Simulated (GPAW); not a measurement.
TiO2 (Anatase), treated twice.

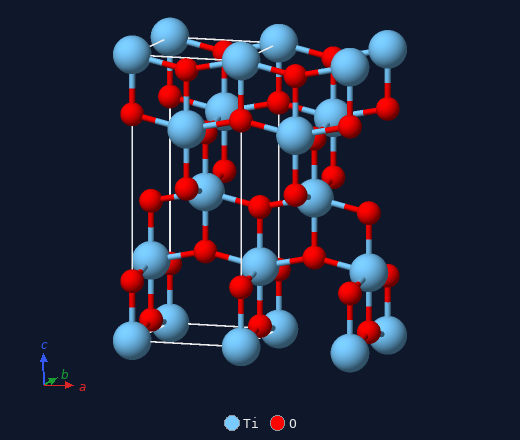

The structure (titanium blue, oxygen red). 2×1×1 conventional cells are drawn. Some periodic images of atoms are drawn too.

The structure is tetragonal, space group I4_1/amd (No. 141). The conventional cell has a = 3.784 Å, b = 3.784 Å, c = 9.515 Å, α = 90.00°, β = 90.00°, γ = 90.00°. Nearest to Ti lie 6 O at 1.93 to 1.98 Å. Nearest to O lie 3 Ti at 1.93 to 1.98 Å. Farther neighbours and most contacts between anions are not listed.

```
Ti O
1.0
    -1.89210    1.89210    4.75730
     1.89210   -1.89210    4.75730
     1.89210    1.89210   -4.75730
Ti O
2 4
Direct
  0.00000 0.00000 0.00000
  0.75000 0.25000 0.50000
  0.20810 0.20810 0.00000
  0.95810 0.45810 0.50000
  0.54190 0.04190 0.50000
  0.79190 0.79190 0.00000
```

The cell and positions come from the Crystallography Open Database and are kept as given unless a step says otherwise.

The first (GPAW, G0W0 on LDA, PAW, 4×4×4 mesh, 39 bands, screening to 40 eV, Godby-Needs plasmon pole) moved the gap on the mesh from 2.07 eV to 4.44 eV.

Q: What gap does the second give (GPAW, G0W0 on LDA, PAW, 4×4×4 mesh, 39 bands, screening to 40 eV, full frequency, Hilbert transform)?

4.38 eV, that is −0.07 eV from the first. These two treatments agree here; that need not hold for other pole counts or grids.

These stock PAW sets were not made for GW.

In the G0W0 run levels were corrected at 3 k points alone, so a gap called «on the mesh» is the least over those, and an edge elsewhere would be missed.

Measured cost of this study's runs, whether or not they are used above (GPAW, LDA, TiO2, 6 atoms, k-mesh 4×4×4, cutoff 600 eV), all on 4 MPI ranks of Arm Neoverse V2, shared host:

| run | bands | screening cutoff | frequencies | wall time |
| --- | --- | --- | --- | --- |
| states at fixed density | 49 | – | – | 13 s |
| G0W0 | 39 | 40 eV | plasmon pole | 30 s |
| G0W0 | 39 | 40 eV | full frequency | 41 s |

Each time is that of one step. Some steps read the files of earlier runs, which need not all be listed here.

[Paths, hosts, dates, memory and timing lines, banners, echoed tables and standing remarks are left out of the program output.]

[Logs are printed without paths, hosts, clocks, repeated set-up lines and the standing remarks that a program may print on its own settings, such as how far it seeks lower states.]

[Runs of the session that timed out or met a known fault of the program may be left out.]

[Hosts, paths, dates, database ids (printed as entryN), source tags and the programs' standing remarks are cut or masked in the printed files.]
